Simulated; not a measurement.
The coordinates of a crystal:

```cif
data_structure
_symmetry_space_group_name_H-M 'P 1'
_symmetry_Int_Tables_number 1
_cell_length_a 5.9178
_cell_length_b 5.9178
_cell_length_c 5.9178
_cell_angle_alpha 90.000
_cell_angle_beta 90.000
_cell_angle_gamma 90.000
_cell_volume 207.24
loop_
_atom_site_label
_atom_site_type_symbol
_atom_site_fract_x
_atom_site_fract_y
_atom_site_fract_z
_atom_site_occupancy
Zn1 Zn 0.00000 0.00000 0.00000 1
Se1 Se 0.25000 0.25000 0.25000 1
Zn2 Zn 0.00000 0.50000 0.50000 1
Se2 Se 0.25000 0.75000 0.75000 1
Zn3 Zn 0.50000 0.00000 0.50000 1
Se3 Se 0.75000 0.25000 0.75000 1
Zn4 Zn 0.50000 0.50000 0.00000 1
Se4 Se 0.75000 0.75000 0.25000 1
```

> What crystal do these data define?

The formula is ZnSe. It belongs to space group F-43m (No. 216) and has a face-centred cubic lattice. The prototype is zinc blende (sphalerite type). In the cell are 4 Zn, 4 Se, which makes 4 formula units. Each Zn atom is coordinated by four Se in a tetrahedral arrangement at 2.56 Å. Se sits among four Zn in a tetrahedral arrangement at 2.56 Å. The bonds build a three-dimensional framework.

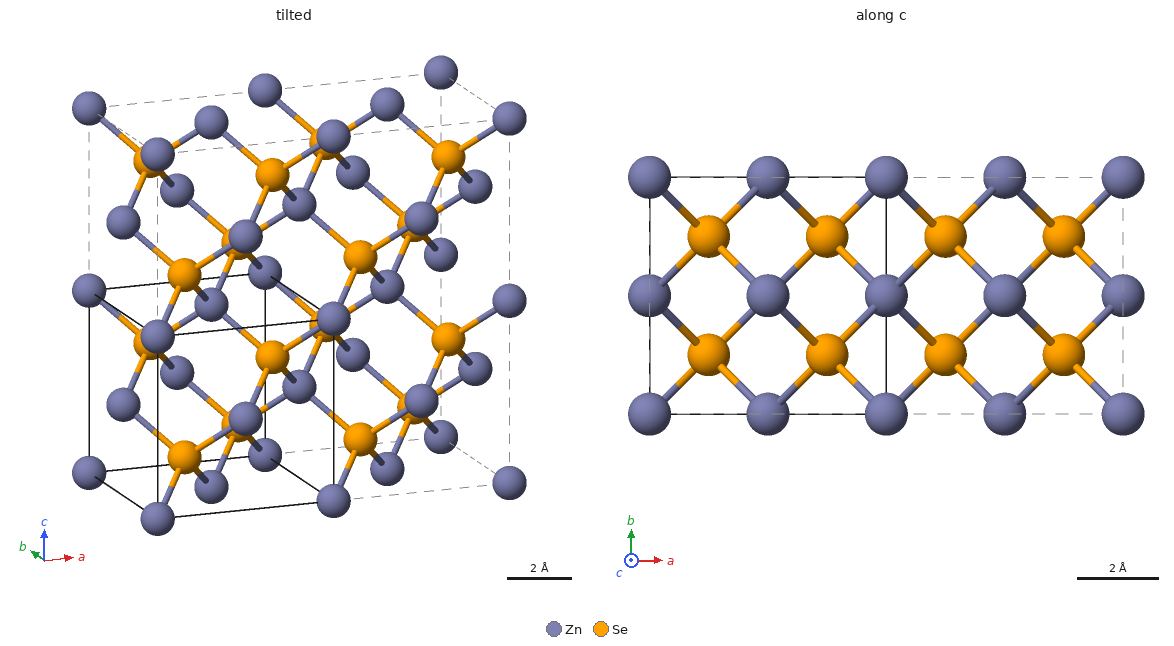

A ball-and-stick rendering, viewed slightly off an axis and along the c axis. The solid box is one conventional unit cell, and 2×1×2 cells are shown. Colours: zinc blue, selenium orange.

The cell started as a structure listed in the Materials Project. Earlier steps of the study may have refined or changed the cell and positions. It was set up as input for a calculation with the program.

Run time: the LDA single point behind this (2 atoms in its input) lasted 0.39 s of wall time on one thread (processor not recorded). Launch command: `dft run input.yaml --threads 1 --pin off --max-ram 1331MiB --backend cpu --events-out ev --progress --plain --runs-dir out`. The program was a development build.
